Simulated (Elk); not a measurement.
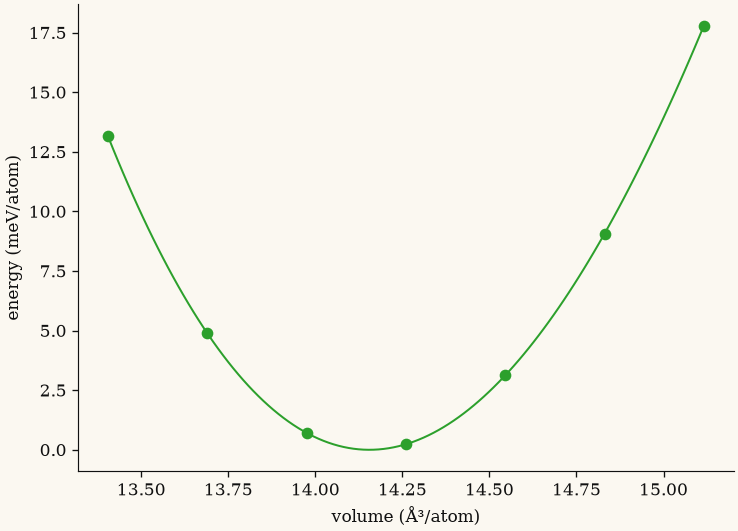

The plot gives the computed energy against volume for BeS, space group F-43m (No. 216).

Cell as given: a = 3.429 Å, b = 3.429 Å, c = 3.429 Å, α = 60.00°, β = 60.00°, γ = 60.00°; 2 atoms.

How it was computed, with Elk 11.2.3 (patched build): all-electron LAPW DFT, no spin polarisation; energies at scaled volumes of the given cell, shape and fractions fixed, counted from the fit's minimum, third-order Birch-Murnaghan fit. Level: PBEsol.

```tsv
setting	value
k mesh	9×9×9
occupations	Fermi–Dirac
smearing width	0.05 eV
potentials	APW+lo converged
program settings	rgkmax 10
```

Question: Give the fitted equation-of-state parameters.

Answer: A third-order Birch–Murnaghan fit gives V0 = 14.15 Å³/atom, B0 = 97.1 GPa and B′ = 3.8.

Run time: the PBEsol equation of state behind this (2 atoms in its input) needed 20 min (wall time) on 2 threads of Arm Neoverse V2. Command: `OMP_NUM_THREADS=2 elk`. The host was shared, so the time is rough.
